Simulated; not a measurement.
YBrO (slab)

Input

```
crystal:
  lattice:
    - [3.818019797, 0.0, 0.0]
    - [-1.9090098985, 3.3065021363, 0.0]
    - [0.0, 0.0, 30.9134415357]
  atoms:
    - { symbol: Br, position: [0.6666666667, 0.3333333333, 0.1455677458] }
    - { symbol: "Y", position: [0.0, 0.0, 0.2080560918] }
    - { symbol: O, position: [0.3333333333, 0.6666666667, 0.2264074209] }
    - { symbol: O, position: [0.0, 0.0, 0.2816796761] }
    - { symbol: "Y", position: [0.3333333333, 0.6666666667, 0.3000310052] }
    - { symbol: Br, position: [0.6666666667, 0.3333333333, 0.3625193512] }
    - { symbol: Br, position: [0.6666666667, 0.5, 0.4799439995] }
    - { symbol: "Y", position: [1.3333333333, 0.8333333333, 0.5424323454] }
    - { symbol: O, position: [1.0, 0.1666666667, 0.5607836746] }
    - { symbol: O, position: [1.3333333333, 0.8333333333, 0.6160559297] }
    - { symbol: "Y", position: [1.0, 0.1666666667, 0.6344072588] }
    - { symbol: Br, position: [0.6666666667, 0.5, 0.6968956048] }
basis:
  ecutwfc: 420
kpoints:
  mp_grid: { grid: [9, 9, 1] }
hamiltonian:
  xc: pbe
  dispersion: d3bj
scf:
  occupations: { method: gaussian, width: 0.05 }
output:
  forces: true
  eigenvalues: true
  write_density: true
  write_potential: true
  elf: true
  volumetric_format: npy
efield:
  axis: 3
  dipole_correction: true
  ramp_width: 0.04
```

Command:

```sh
dft run input.yaml --threads 1 --pin off --max-ram 3072MiB --backend cpu --events-out ev --progress --plain --runs-dir out
```

Computed with DFT PBE+D3(BJ), scalar-relativistic, plane waves, PAW.

Core electrons are frozen (PAW), and the valence fields are smoothed inside the atomic spheres.

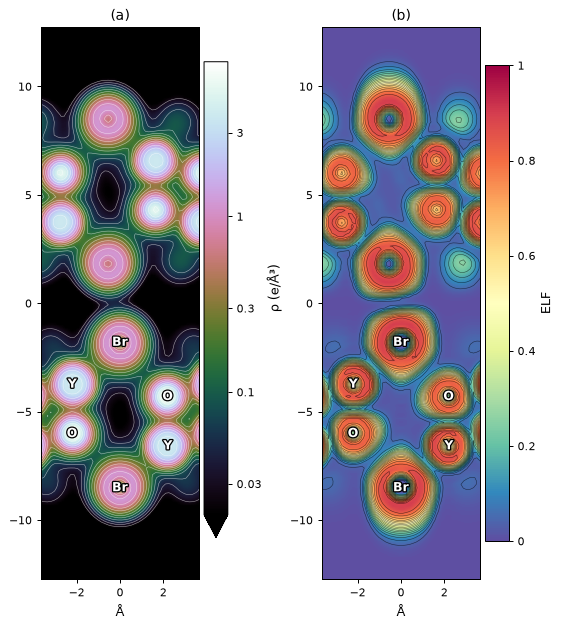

Figure 1. (a) valence pseudo-density; (b) electron localisation function on the (110) plane of the calculation cell, a cut from vacuum to vacuum.

### What do the fields say about this system?

- Atoms in the plane: Br, Y and O.
- Atoms just off the plane (Br, 0.3 Å away, Y, 0.3 Å away and O, 0.3 Å away) can leave unmarked features too.
- Y–O (2.28 Å): ρ at the midpoint is about 0.44 e/Å³; the ELF peaks at about 0.85 in the valence shell of O, 0.6 Å from its nucleus, and drops to about 0.15 between the two atoms; an ionic contact with no shared pair.
- Y–Br (2.93 Å): the density is about 0.23 e/Å³ at the midpoint; the ELF is about 0.30 at the midpoint and 0.10 at its lowest between the atoms; a closed-shell, largely ionic contact.
- The density dies away to nearly zero in the vacuum.
- The features right at Y lie inside the PAW spheres, where the map follows smoothed inner orbitals and isn't to be read closely.

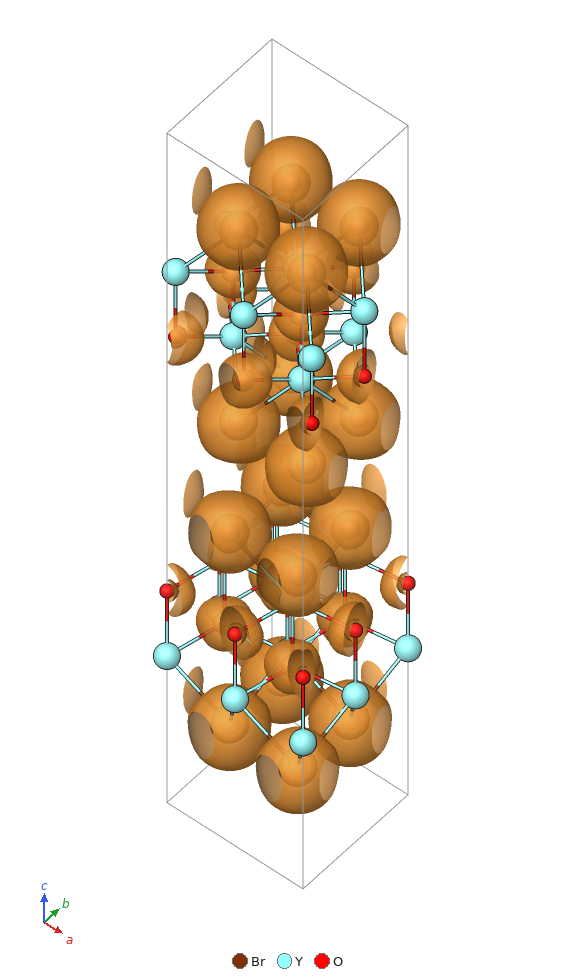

Figure 2. Isosurface of the ELF at 0.7 (orange), seen at an oblique angle. Only the valence region is drawn (cores and ρ < 0.01 e/Å³ removed). Sticks mark near contacts.

### Describe the localisation domains.

The surface consists of four regions wrapped around Br (the valence shell of each) and four regions wrapped around O (the valence shell of each), counted in one cell of 12 atoms. Counts are for one cell; the picture repeats the cell along the surface.

### Does the calculation give a band gap?

It is gapped, with a Kohn–Sham gap of 3.6 eV on the k-point mesh, an upper bound to the gap of this method.

Cost: the PBE+D3(BJ) single point behind this (12 atoms in its input) took 46 s on one thread of AMD EPYC 9R45 (Zen 5), with a peak memory of 1 GiB. The host was shared, so the time is rough. The program was a development build.
